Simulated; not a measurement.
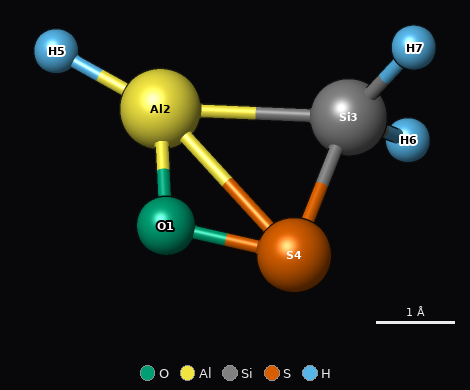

Fig. 1: The input geometry (ball-and-stick view, seen at a tilt; atoms are numbered from 1 in the order of the input). Sticks mark near contacts.

Run report: AlSiH$_{3}$SO, single-point calculation

- system: AlSiH$_{3}$SO
- method: RKS B3LYP-D4/def2-TZVPP

The geometry is a minimum found at another level. The geometry comes from this level: PBE0-D4/def2-TZVP.

**Input**
```yaml
crystal:
  periodic: [false, false, false]
  atoms:
    - {symbol: O, position_ang: [-1.699398, -0.570082, -0.482188]}
    - {symbol: Al, position_ang: [-0.753777, 0.842406, -0.790143]}
    - {symbol: Si, position_ang: [0.953250, -0.225645, 0.557255]}
    - {symbol: S, position_ang: [-0.741175, -1.577544, 0.489462]}
    - {symbol: H, position_ang: [-1.240832, 2.067515, -1.658368]}
    - {symbol: H, position_ang: [2.194465, -0.787322, -0.044044]}
    - {symbol: H, position_ang: [1.287479, 0.250662, 1.928026]}
basis:
  gaussian: {orbitals: def2-TZVPP}
hamiltonian: {xc: {name: B3LYP}, dispersion: d4}
```

Launched with:
```bash
dft run in.yaml --threads 2 --pin off --events-out ev --progress --plain --max-ram 4352MiB
```

**Output**
```
Functional definition: B3LYP
  name "B3LYP"
  cite "Stephens, Devlin, Chabalowski & Frisch, J. Phys. Chem. 98, 11623 (1994) doi:10.1021/j100096a001"
  cite "Becke, Phys. Rev. A 38, 3098 (1988) doi:10.1103/PhysRevA.38.3098"
  cite "Lee, Yang & Parr, Phys. Rev. B 37, 785 (1988) doi:10.1103/PhysRevB.37.785"
  cite "Vosko, Wilk & Nusair, Can. J. Phys. 58, 1200 (1980) doi:10.1139/p80-159"
  parameter a0 = 0.2
  parameter ax = 0.72
  parameter ac = 0.81
  exchange = (1 - a0 - ax)*slater_x + ax*b88_x + a0*exact_x
  correlation = (1 - ac)*vwn_rpa_c + ac*lyp_c
1208 factors; their error is unknown
mean field evaluation 1: about -27403.8654 eV, gradient 5.7e1 eV
mean field evaluation 2: about -27355.1974 eV, gradient 1.5e2 eV
mean field evaluation 4: about -27409.3534 eV, gradient 9.3e0 eV
mean field evaluation 8: about -27409.5911 eV, gradient 1.8e-1 eV
mean field evaluation 16: about -27409.6175 eV, gradient 6.0e-5 eV
mean field -27409.61748500 eV, -1007.2848636676 hartree, gradient 6.0e-5 eV, S^2 0.000000; 0 other end points of the search recorded, 0 dependent functions left out
reference -27409.61775049 eV, -1007.2848734244 hartree; 27, 27 occupied and 172, 172 virtual orbitals, 1208 factors
Total energy: -27409.93514388 eV, -1007.2965374162 hartree
```

**Summary**

- outcome: converged
- total energy: −27409.9351 eV
- mean-field energy: −27409.6178 eV
- dispersion energy: −0.3174 eV
- SCF solution under orbital rotations: stable
- hardware: 2 threads of Arm Neoverse V2, 108 GiB of memory available, shared host
- wall time: 4.1 s (CPU time 7.3 s)
- peak memory: 0.36 GiB
